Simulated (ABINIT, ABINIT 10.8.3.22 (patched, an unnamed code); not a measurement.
# BeTe (F-43m): G0W0 on several meshes in ABINIT

Aim: the GW shift of BeTe (F-43m) against the k mesh.

Main program and level: ABINIT 10.8.3.22 (patched build); LDA and many-body steps on it, plane waves.

The database entry behind the starting cell differs from later determinations by our own check (an axis about 1.5 % short against later determinations), so it need not match the best structure at ambient conditions.

**1. Starting point**

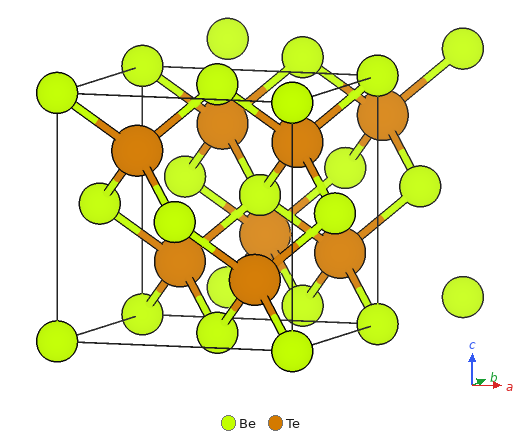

The cell as given, slightly off an axis (beryllium green, tellurium orange). 1×2×1 cells are drawn. This picture shows the conventional cell, with its axes. Bonds to atoms that aren't drawn are left out. Some periodic images of atoms are drawn too.

The cell and positions come from the Crystallography Open Database and are kept as given unless a step says otherwise. Spin-orbit coupling is left out unless a step names it.

**2. Empty states on the mesh, 4×4×4 mesh, 85 bands**

This step: ABINIT 10.8.3.22 (patched build); DFT, LDA, plane waves, norm-conserving pseudopotentials.

The sums over transitions need many empty states on a uniform mesh; this step solves for them.

Contents of run.abi:

```
acell 3*1.0 Angstrom
rprim 
  -0.000000000000 2.770000000000 2.770000000000
  2.770000000000 -0.000000000000 2.770000000000
  2.770000000000 2.770000000000 -0.000000000000
ntypat 2
znucl 4 52
natom 2
typat 1 2
xred 
  0.000000000000 0.000000000000 0.000000000000
  0.250000000000 0.250000000000 0.250000000000
pp_dirpath "pseudos"
pseudos "Be.upf, Te.upf"
ecut 38
ngkpt 4 4 4
nshiftk 1
shiftk 0 0 0
kptopt 1
chksymbreak 0
iscf -2
irdden 1
istwfk *1
nband 85
nbdbuf 6
tolwfr 1e-09
nstep 60
prtvol 0
indata_prefix "in"
outdata_prefix "out"
tmpdata_prefix "tmp"
```

On the command line:

```bash
> abinit run.abi > log
```

Numbers of over 12 decimals in the logs are rounded to 6 here.

What it wrote:

```text
.Version 10.8.3.22 of ABINIT. v10.8.2 released Aug 2026.

 Symmetries : space group F-4 3 m (#216); Bravais cF (face-center cubic)
[... echo of the input left out ...]
== DATASET  1 ==================================================================
-   mpi_nproc: 1, omp_nthreads: -1 (-1 if OMP is not activated)

--- !DatasetInfo
iteration_state: {dtset: 1, }
dimensions: {natom: 2, nkpt: 8, mband: 85, nsppol: 1, nspinor: 1, nspden: 1, mpw: 3250, }
cutoff_energies: {ecut:  38.0, pawecutdg:  -1.0, }
[...]
2.26744    2.58686    2.58686    2.58686    2.67384    2.67384    2.68820    2.68820
   2.68820    2.71728    2.82200    2.82200    2.82200    2.97222    3.00948    3.00948
   3.00948    3.05354    3.05354    3.06437    3.17384
 prteigrs : prtvol=0 or 1, do not print more k-points.

== END DATASET(S) ==============================================================
================================================================================

 -outvars: echo values of variables after computation  --------
            nband          85
             nkpt           8
          spgroup         216
 [... the other variables as echoed above ...]

 Calculation completed.
```

Run time: 72 s. Hardware: 1 MPI rank of Intel Xeon Platinum 8259CL at 2.50GHz (Skylake/Cascade Lake), shared host; peak memory 0.1 GiB.

This step gave:

| Quantity | Value |
| --- | --- |
| gap | 1.775 eV |
| k of the valence top | 0, 0, 0 |
| k of the conduction bottom | 0.5, 0.5, 0 |
| least direct gap | 3.600 eV |
| k points computed | 8 |
| lowest point of the top converged band, above the valence top | 70.0731 eV |

On this mesh the gap is 1.775 eV.

The density comes from a self-consistent run that is not shown.

**3. Screening, 4×4×4 mesh, 38 bands, screening to 114.3 eV**

The RPA dielectric matrix is built and inverted for each q.

This step: RPA screening on LDA, plane waves, norm-conserving pseudopotentials.

Edit run.abi of step 2 so:

```diff
@@ -20,10 +20,11 @@
 chksymbreak 0
-iscf -2
-irdden 1
 istwfk *1
-nband 85
-nbdbuf 6
-tolwfr 1e-09
-nstep 60
-prtvol 0
+occopt 1
+irdwfk 1
+optdriver 3
+nband 38
+ecuteps 4.2
+inclvkb 2
+awtr 1
+symchi 1
 indata_prefix "in"
```

On the command line:

```bash
> abinit run.abi > log
```

What it wrote:

```text
.Version 10.8.3.22 of ABINIT. v10.8.2 released Aug 2026.

 Symmetries : space group F-4 3 m (#216); Bravais cF (face-center cubic)
[... echo of the input left out ...]
== DATASET  1 ==================================================================
-   mpi_nproc: 1, omp_nthreads: -1 (-1 if OMP is not activated)

--- !DatasetInfo
iteration_state: {dtset: 1, }
dimensions: {natom: 2, nkpt: 8, mband: 38, nsppol: 1, nspinor: 1, nspden: 1, mpw: 3250, }
cutoff_energies: {ecut:  38.0, pawecutdg:  -1.0, }
electrons: {nelect:   2.00000000E+01, charge:   0.00000000E+00, occopt:   1.00000000E+00, tsmear:   1.00000000E-02, }

 SCREENING: Calculation of the susceptibility and dielectric matrices

 Based on a program developped by R.W. Godby, V. Olevano, G. Onida, and L. Reining.
 Incorporated in ABINIT by V. Olevano, G.-M. Rignanese, and M. Torrent.
.Using double precision arithmetic ; gwpc =  8

[... cell and pseudopotentials left out ...]
--------------------------------------------------------------------------------

 ==== K-mesh for the wavefunctions ====
 Number of points in the irreducible wedge :     8
[... list of points left out ...]
 Together with 24 symmetry operations and time-reversal symmetry
 yields    64 points in the full Brillouin Zone.

 ==== Q-mesh for the screening function ====
 Number of points in the irreducible wedge :     8
[... list of points left out ...]
 Together with 24 symmetry operations and time-reversal symmetry
 yields    64 points in the full Brillouin Zone.

 setmesh: FFT mesh size selected  =    27x   27x   27
          total number of points  =        19683

 vcoul_init : cutoff-mode = AUXILIARY_FUNCTION
 q-points for optical limit:   1
     1)      0.000010    0.000020    0.000030

- screening: taking advantage of time-reversal symmetry
- Maximum band index for partially occupied states nbvw = 10
- Remaining bands to be divided among processors   nbcw = 28
- Number of bands treated by each node ~28

 Number of electrons calculated from density =   20.0000; Expected =   20.0000
 average of density, n =  0.069721
 r_s =    1.5072
 omega_plasma =   25.4705 [eV]

 calculating chi0 at frequencies [eV] :
  1    0.000000E+00    0.000000E+00
  2    0.000000E+00    2.547051E+01

--------------------------------------------------------------------------------
  q-point number  1        q = ( 0.000000, 0.000000, 0.000000) [r.l.u.]
--------------------------------------------------------------------------------
[... chi0 elements left out ...]
 For q-point:  0.000010 0.000020 0.000030
  dielectric constant =   9.2587
  dielectric constant without local fields =  10.5380

  Average fulfillment of the sum rule on Im[epsilon] for q-point    1 :     43.36  [%]
[... wings left out ...]
  q-point number  2        q = ( 0.250000, 0.000000, 0.000000) [r.l.u.]
--------------------------------------------------------------------------------
[... chi0 elements left out ...]
  Average fulfillment of the sum rule on Im[epsilon] for q-point    2 :     60.95  [%]

 [... 6 further q-points ...]
```

The job ended after 20 s (1 MPI rank; peak memory 0.19 GiB).

Numbers from this step:

```yaml
eps_infinity_with_local_fields_on_this_mesh_along_the_program_s_q_direction: 9.259
the_same_without_local_fields: 10.54
plasma_frequency: 25.47 eV
plane_waves_in_the_screening_matrix: 113
```

Local fields lower ε∞ by 12 %. On a Γ-centred mesh this coarse the value itself is usually too large, while a short band sum pulls it down.

**4. 4×4×4**

The self-energy is evaluated for the states that the input lists, and the levels follow from it, in one-shot runs by the linearised quasiparticle equation.

This step: G0W0 on LDA, plane waves, norm-conserving pseudopotentials.

Edit run.abi of step 3 so:

```diff
@@ -23,8 +23,17 @@
 irdwfk 1
-optdriver 3
+optdriver 4
 nband 38
+gwcalctyp 0
+ecutsigx 38
+symsigma 1
+nkptgw 2
+kptgw 
+  0.0000000000 0.0000000000 0.0000000000
+  0.5000000000 0.5000000000 0.0000000000
+bdgw 
+  8 13
+  9 12
 ecuteps 4.2
-inclvkb 2
-awtr 1
-symchi 1
+irdscr 1
+ppmodel 1
 indata_prefix "in"
```

On the command line:

```bash
> abinit run.abi > log
```

What it wrote:

```text
.Version 10.8.3.22 of ABINIT. v10.8.2 released Aug 2026.

 Symmetries : space group F-4 3 m (#216); Bravais cF (face-center cubic)
[... echo of the input left out ...]
== DATASET  1 ==================================================================
-   mpi_nproc: 1, omp_nthreads: -1 (-1 if OMP is not activated)

--- !DatasetInfo
iteration_state: {dtset: 1, }
dimensions: {natom: 2, nkpt: 8, mband: 38, nsppol: 1, nspinor: 1, nspden: 1, mpw: 3250, }
cutoff_energies: {ecut:  38.0, pawecutdg:  -1.0, }
electrons: {nelect:   2.00000000E+01, charge:   0.00000000E+00, occopt:   1.00000000E+00, tsmear:   1.00000000E-02, }

 SIGMA: Calculation of the GW corrections

 Based on a program developped by R.W. Godby, V. Olevano, G. Onida, and L. Reining.
 Incorporated in ABINIT by V. Olevano, G.-M. Rignanese, and M. Torrent.
.Using double precision arithmetic ; gwpc =  8

[... cell and pseudopotentials left out ...]
--------------------------------------------------------------------------------

 ==== K-mesh for the wavefunctions ====
 Number of points in the irreducible wedge :     8
[... list of points left out ...]
 Together with 24 symmetry operations and time-reversal symmetry
 yields    64 points in the full Brillouin Zone.

 ==== Q-mesh for screening function ====
 Number of points in the irreducible wedge :     8
[... list of points left out ...]
 Together with 24 symmetry operations and time-reversal symmetry
 yields    64 points in the full Brillouin Zone.

 vcoul_init : cutoff-mode = AUXILIARY_FUNCTION
 q-points for optical limit:   1
     1)      0.000010    0.000020    0.000030
 setmesh: FFT mesh size selected  =    45x   45x   45
          total number of points  =        91125

 Number of electrons calculated from density =   20.0000; Expected =   20.0000
 average of density, n =  0.069721
 r_s =    1.5072
 omega_plasma =   25.4705 [eV]

 === KS Band Gaps ===
  >>>> For spin  1
   Minimum direct gap =   3.6005 [eV], located at k-point      :   0.0000  0.0000  0.0000
   Fundamental gap    =   1.7748 [eV], Top of valence bands at :   0.0000  0.0000  0.0000
                                       Bottom of conduction at :   0.5000  0.5000  0.0000
 SIGMA fundamental parameters:
 PLASMON POLE MODEL  1
 number of plane-waves for SigmaX                 3143
 number of plane-waves for SigmaC and W            113
 number of plane-waves for wavefunctions          3143
 number of bands                                    38
 number of independent spin polarizations            1
 number of spinorial components                      1
 number of k-points in IBZ                           8
 number of q-points in IBZ                           8
 number of symmetry operations                      24
 number of k-points in BZ                           64
 number of q-points in BZ                           64
 number of frequencies for dSigma/dE                 9
 frequency step for dSigma/dE [eV]                0.25
 number of omega for Sigma on real axis              0
 max omega for Sigma on real axis  [eV]           0.00
 zcut for avoiding poles [eV]                     0.10

 EPSILON^-1 parameters (SCR file):
 dimension of the eps^-1 matrix on file            113
 dimension of the eps^-1 matrix used               113
 number of plane-waves for wavefunctions          3143
 number of bands                                    38
 number of q-points in IBZ                           8
 number of frequencies                               2
 number of real frequencies                          1
 number of imag frequencies                          1

 matrix elements of self-energy operator (all in [eV])

 Perturbative Calculation

--- !SelfEnergy_ee
iteration_state: {dtset: 1, }
kpoint     : [   0.000,    0.000,    0.000, ]
spin       : 1
KS_gap     :    3.600
QP_gap     :    5.169
Delta_QP_KS:    1.569
data: !SigmaeeData |
     Band     E0 <VxcDFT>   SigX SigC(E0)      Z dSigC/dE  Sig(E)    E-E0       E
        8   4.477 -12.924 -15.485   1.835   0.808  -0.238 -13.510  -0.586   3.891
        9   4.477 -12.924 -15.485   1.835   0.808  -0.238 -13.510  -0.586   3.891
       10   4.477 -12.924 -15.485   1.835   0.808  -0.238 -13.510  -0.586   3.891
       11   8.077 -10.658  -5.759  -3.679   0.805  -0.242  -9.676   0.983   9.060
       12   8.077 -10.658  -5.759  -3.679   0.805  -0.242  -9.676   0.983   9.060
       13   8.077 -10.658  -5.759  -3.679   0.805  -0.242  -9.676   0.983   9.060

--- !SelfEnergy_ee
iteration_state: {dtset: 1, }
kpoint     : [   0.500,    0.500,    0.000, ]
spin       : 1
KS_gap     :    4.592
QP_gap     :    5.953
Delta_QP_KS:    1.362
data: !SigmaeeData |
     Band     E0 <VxcDFT>   SigX SigC(E0)      Z dSigC/dE  Sig(E)    E-E0       E
        9   1.660 -11.681 -14.969   2.426   0.791  -0.265 -12.363  -0.682   0.979
       10   1.660 -11.681 -14.969   2.426   0.791  -0.265 -12.363  -0.682   0.979
       11   6.252  -9.265  -4.980  -3.454   0.818  -0.222  -8.585   0.680   6.932
       12   7.107  -9.984  -5.491  -3.497   0.812  -0.231  -9.175   0.809   7.916

== END DATASET(S) ==============================================================
================================================================================

 -outvars: echo values of variables after computation  --------
           etotal      0.0000000000E+00
            nband          38
             nkpt           8
          spgroup         216
 [... the other variables as echoed above ...]

 Calculation completed.
```

The job ended after 7.9 s (1 MPI rank; peak memory 0.24 GiB).

Numbers from this step:

```yaml
g0w0_gap_on_the_points_computed: 3.041 eV
starting_gap_on_the_mesh: 1.775 eV
k_of_the_valence_top: 0, 0, 0
k_of_the_conduction_bottom: 0.5, 0.5, 0
z_at_the_valence_top: 0.808
z_at_the_conduction_bottom: 0.818
least_direct_g0w0_gap_on_the_computed_points: 5.169 eV
```

The gap on the mesh goes from 1.77 eV to 3.04 eV, a correction of +1.27 eV.

**5. Empty states on the mesh, 6×6×6 mesh, 42 bands**

This step: DFT, LDA, plane waves, norm-conserving pseudopotentials.

Edit run.abi of step 4 so:

```diff
@@ -15,3 +15,3 @@
 ecut 38
-ngkpt 4 4 4
+ngkpt 6 6 6
 nshiftk 1
@@ -20,20 +20,10 @@
 chksymbreak 0
+iscf -2
+irdden 1
 istwfk *1
-occopt 1
-irdwfk 1
-optdriver 4
-nband 38
-gwcalctyp 0
-ecutsigx 38
-symsigma 1
-nkptgw 2
-kptgw 
-  0.0000000000 0.0000000000 0.0000000000
-  0.5000000000 0.5000000000 0.0000000000
-bdgw 
-  8 13
-  9 12
-ecuteps 4.2
-irdscr 1
-ppmodel 1
+nband 42
+nbdbuf 4
+tolwfr 1e-09
+nstep 60
+prtvol 0
 indata_prefix "in"
```

On the command line:

```bash
> abinit run.abi > log
```

What it wrote:

```text
.Version 10.8.3.22 of ABINIT. v10.8.2 released Aug 2026.

 Symmetries : space group F-4 3 m (#216); Bravais cF (face-center cubic)
[... echo of the input left out ...]
== DATASET  1 ==================================================================
-   mpi_nproc: 1, omp_nthreads: -1 (-1 if OMP is not activated)

--- !DatasetInfo
iteration_state: {dtset: 1, }
dimensions: {natom: 2, nkpt: 16, mband: 42, nsppol: 1, nspinor: 1, nspden: 1, mpw: 3250, }
cutoff_energies: {ecut:  38.0, pawecutdg:  -1.0, }
[...]
1.14236    1.14236    1.14236    1.22050    1.22050    1.22050    1.25161    1.25161
   1.50353    1.50353    1.50353    1.52875    1.61016    1.65725    1.65725    1.65725
   1.74794    1.74797
 prteigrs : prtvol=0 or 1, do not print more k-points.

== END DATASET(S) ==============================================================
================================================================================

 -outvars: echo values of variables after computation  --------
            nband          42
             nkpt          16
          spgroup         216
 [... the other variables as echoed above ...]

 Calculation completed.
```

The job ended after 51 s (1 MPI rank; peak memory 0.09 GiB).

Numbers from this step:

- gap: 1.775 eV
- k of the valence top: 0, 0, 0
- k of the conduction bottom: 0.5, 0.5, 0
- least direct gap: 3.600 eV
- k points computed: 16
- lowest point of the top converged band, above the valence top: 35.19 eV

On this mesh the gap is 1.775 eV.

**6. Screening, 6×6×6 mesh, 38 bands, screening to 114.3 eV**

This step: RPA screening on LDA, plane waves, norm-conserving pseudopotentials.

Edit run.abi of step 5 so:

```diff
@@ -20,10 +20,11 @@
 chksymbreak 0
-iscf -2
-irdden 1
 istwfk *1
-nband 42
-nbdbuf 4
-tolwfr 1e-09
-nstep 60
-prtvol 0
+occopt 1
+irdwfk 1
+optdriver 3
+nband 38
+ecuteps 4.2
+inclvkb 2
+awtr 1
+symchi 1
 indata_prefix "in"
```

On the command line:

```bash
> abinit run.abi > log
```

What it wrote:

```text
.Version 10.8.3.22 of ABINIT. v10.8.2 released Aug 2026.

 Symmetries : space group F-4 3 m (#216); Bravais cF (face-center cubic)
[... echo of the input left out ...]
== DATASET  1 ==================================================================
-   mpi_nproc: 1, omp_nthreads: -1 (-1 if OMP is not activated)

--- !DatasetInfo
iteration_state: {dtset: 1, }
dimensions: {natom: 2, nkpt: 16, mband: 38, nsppol: 1, nspinor: 1, nspden: 1, mpw: 3250, }
cutoff_energies: {ecut:  38.0, pawecutdg:  -1.0, }
electrons: {nelect:   2.00000000E+01, charge:   0.00000000E+00, occopt:   1.00000000E+00, tsmear:   1.00000000E-02, }

 SCREENING: Calculation of the susceptibility and dielectric matrices

 Based on a program developped by R.W. Godby, V. Olevano, G. Onida, and L. Reining.
 Incorporated in ABINIT by V. Olevano, G.-M. Rignanese, and M. Torrent.
.Using double precision arithmetic ; gwpc =  8

[... cell and pseudopotentials left out ...]
--------------------------------------------------------------------------------

 ==== K-mesh for the wavefunctions ====
 Number of points in the irreducible wedge :    16
[... list of points left out ...]
 Together with 24 symmetry operations and time-reversal symmetry
 yields   216 points in the full Brillouin Zone.

 ==== Q-mesh for the screening function ====
 Number of points in the irreducible wedge :    16
[... list of points left out ...]
 Together with 24 symmetry operations and time-reversal symmetry
 yields   216 points in the full Brillouin Zone.

 setmesh: FFT mesh size selected  =    27x   27x   27
          total number of points  =        19683

 vcoul_init : cutoff-mode = AUXILIARY_FUNCTION
 q-points for optical limit:   1
     1)      0.000010    0.000020    0.000030

- screening: taking advantage of time-reversal symmetry
- Maximum band index for partially occupied states nbvw = 10
- Remaining bands to be divided among processors   nbcw = 28
- Number of bands treated by each node ~28

 Number of electrons calculated from density =   20.0000; Expected =   20.0000
 average of density, n =  0.069721
 r_s =    1.5072
 omega_plasma =   25.4705 [eV]

 calculating chi0 at frequencies [eV] :
  1    0.000000E+00    0.000000E+00
  2    0.000000E+00    2.547051E+01

--------------------------------------------------------------------------------
  q-point number  1        q = ( 0.000000, 0.000000, 0.000000) [r.l.u.]
--------------------------------------------------------------------------------
[... chi0 elements left out ...]
 For q-point:  0.000010 0.000020 0.000030
  dielectric constant =   7.5231
  dielectric constant without local fields =   8.6107

  Average fulfillment of the sum rule on Im[epsilon] for q-point    1 :     43.37  [%]
[... wings left out ...]
  q-point number  2        q = ( 0.166667, 0.000000, 0.000000) [r.l.u.]
--------------------------------------------------------------------------------
[... chi0 elements left out ...]
  Average fulfillment of the sum rule on Im[epsilon] for q-point    2 :     65.03  [%]

 [... 14 further q-points ...]
```

Elapsed: 2.2 min, on 1 MPI rank; peak memory 0.33 GiB.

This step gave:

```yaml
eps_infinity_with_local_fields_on_this_mesh_along_the_program_s_q_direction: 7.523
the_same_without_local_fields: 8.611
plasma_frequency: 25.47 eV
plane_waves_in_the_screening_matrix: 113
```

(Part 1 of 2 ends here.)

[Paths, hosts, dates, memory and timing lines, banners, echoed tables and standing remarks are left out of the program output.]

[Logs are printed without paths, hosts, clocks, repeated set-up lines and the standing remarks that a program may print on its own settings, such as how far it seeks lower states.]

[Runs of the session that timed out or met a known fault of the program may be left out.]

[Hosts, paths, dates, database ids (printed as entryN), source tags and the programs' standing remarks are cut or masked in the printed files.]

[G0W0 gaps are taken among the corrected bands and points alone; a level outside them can change the order at an edge.]

[Where the unnamed code stands beside ABINIT at settings called matched, ABINIT's density can come from a denser mesh and the files from another edition; pairs whose starting gaps differed by over 0.03 eV were left out, so agreement reads better than it is.]
